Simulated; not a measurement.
Run report: LiBNH$_{3}$Te, single-point calculation

LiBNH$_{3}$Te, computed with RKS wB97M-V/def2-TZVPP.

The geometry comes from this level: PBE0-D4/def2-TZVP.

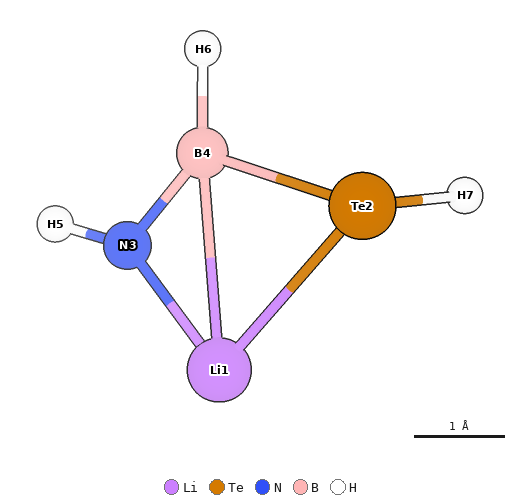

Fig. 1: The structure as given in the input (ball-and-stick view, seen at a tilt; atoms are numbered from 1 in the order of the input). Sticks mark near contacts.

## Input file
```yaml
crystal:
  periodic: [false, false, false]
  atoms:
    - {symbol: Li, position_ang: [-0.722217, 0.633844, -1.912211]}
    - {symbol: Te, position_ang: [1.863406, 0.983004, -1.382503]}
    - {symbol: N, position_ang: [-0.744257, -0.535414, -0.525611]}
    - {symbol: B, position_ang: [0.469936, -0.273306, 0.010941]}
    - {symbol: H, position_ang: [-1.350939, -1.114208, 0.041095]}
    - {symbol: H, position_ang: [0.990519, -0.570891, 1.046871]}
    - {symbol: H, position_ang: [1.758878, 2.354068, -0.456017]}
basis:
  gaussian: {orbitals: def2-TZVPP}
hamiltonian: {xc: {name: wB97M-V}}
```

Command:
```bash
dft run in.yaml --threads 2 --pin off --events-out ev --progress --plain --max-ram 4352MiB
```

## Log
```
Functional definition: wB97M-V
  name "wB97M-V"
  cite "Mardirossian & Head-Gordon, J. Chem. Phys. 144, 214110 (2016) doi:10.1063/1.4952647"
  cite "Becke, J. Chem. Phys. 107, 8554 (1997) doi:10.1063/1.475007"
  cite "Vydrov & Van Voorhis, J. Chem. Phys. 133, 244103 (2010) doi:10.1063/1.3521275"
  # Of w^i u^j: cxij and so on, Table III.
  parameter omega = 0.3/bohr
  parameter cx = 0.15
  parameter cx01 = 1.007
  parameter cx10 = 0.259
  parameter css00 = 0.443
  parameter css04 = -1.437
  parameter css10 = -4.535
  parameter css20 = -3.390
  parameter css43 = 4.278
  parameter cos00 = 1.000
  parameter cos10 = 1.358
  parameter cos20 = 2.924
  parameter cos21 = -8.812
  parameter cos60 = -1.390
  parameter cos61 = 9.142
  parameter b = 6.0
  parameter c = 0.01
  gx(w, u) = 1 - cx + cx01*u + cx10*w
  gss(w, u) = css00 + css04*u^4 + css10*w + css20*w^2 + css43*w^4*u^3
  gos(w, u) = cos00 + cos10*w + (cos20 + cos21*u)*w^2 + (cos60 + cos61*u)*w^6
  exchange = spin_sum(e_x_unif_sr(omega)*gx(b97_w, b97_u_x)) + cx*exact_x_sr(omega) + exact_x_lr(omega)
  correlation = spin_sum(e_c_pw_mod_same_spin*gss(b97_w, b97_u_same))
      + integral(e_c_pw_mod_opposite_spin*gos(b97_w_opposite, b97_u_opposite)) + vv10(b, c)
1057 factors; their error is unknown
282 factors; integrals over basis functions are off by at most 1.6e-5 eV
mean field evaluation 1: about -9706.4693 eV, gradient 6.1e1 eV
mean field evaluation 2: about -9702.2673 eV, gradient 7.4e1 eV
mean field evaluation 4: about -9714.2410 eV, gradient 2.2e0 eV
mean field evaluation 8: about -9714.2577 eV, gradient 4.9e-2 eV
mean field evaluation 16: about -9714.2936 eV, gradient 1.2e-4 eV
mean field -9714.29362064 eV, -356.9937059737 hartree, gradient 4.7e-5 eV, S^2 0.000000; 0 other end points of the search recorded, 0 dependent functions left out
reference -9714.29368374 eV, -356.9937082927 hartree; 21, 21 occupied and 152, 152 virtual orbitals, 1057 factors
Total energy: -9714.29368374 eV, -356.9937082927 hartree
```

## Summary

| quantity | value |
| --- | --- |
| outcome | converged |
| total energy | −9714.2937 eV |
| SCF solution under orbital rotations | stable |
| hardware | 2 threads of Arm Neoverse V2, 23 GiB of memory available, shared host |
| wall time | 11 s (CPU time 21 s) |
| peak memory | 0.48 GiB |
